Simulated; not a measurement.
# How the 5d states of Pt change at the (110) surface

A free-standing slab of Pt with (110) faces, 8 atomic layers thick. Calculated with the PBEsol functional (a plane-wave cutoff of 420 eV and 10 × 14 × 1 k-points). Curves are smoothed (Gaussian, σ = 0.15 eV).

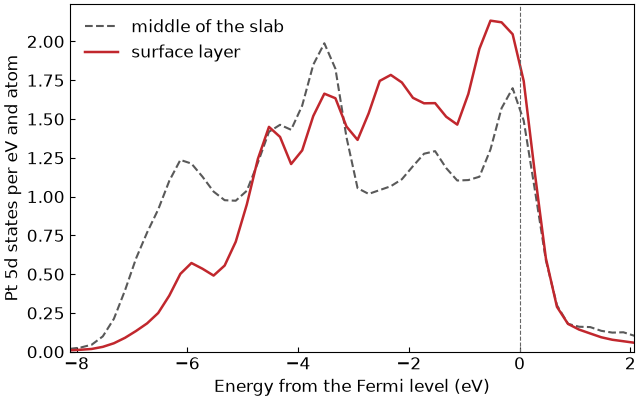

In the range drawn the filled Pt 5d states of a surface atom lie at −2.66 eV on average, those of an atom in the middle of the slab at −3.41 eV. At the Fermi level the surface atom has 1.9 Pt 5d states per eV, the inner one 1.6. The slab keeps the crystal's own surface cell. The real face rebuilds itself, which changes the states at the Fermi level.

The run has no spin–orbit coupling, which matters for Pt. So thin a slab has no true bulk in its middle.

Cost of the run (SCF, states at listed k-points and DOS, PBEsol, Pt, 8 atoms, k-mesh 10×14×1, cutoff 420 eV): 21 s of wall time on 8 threads of Arm Neoverse V2, shared host.
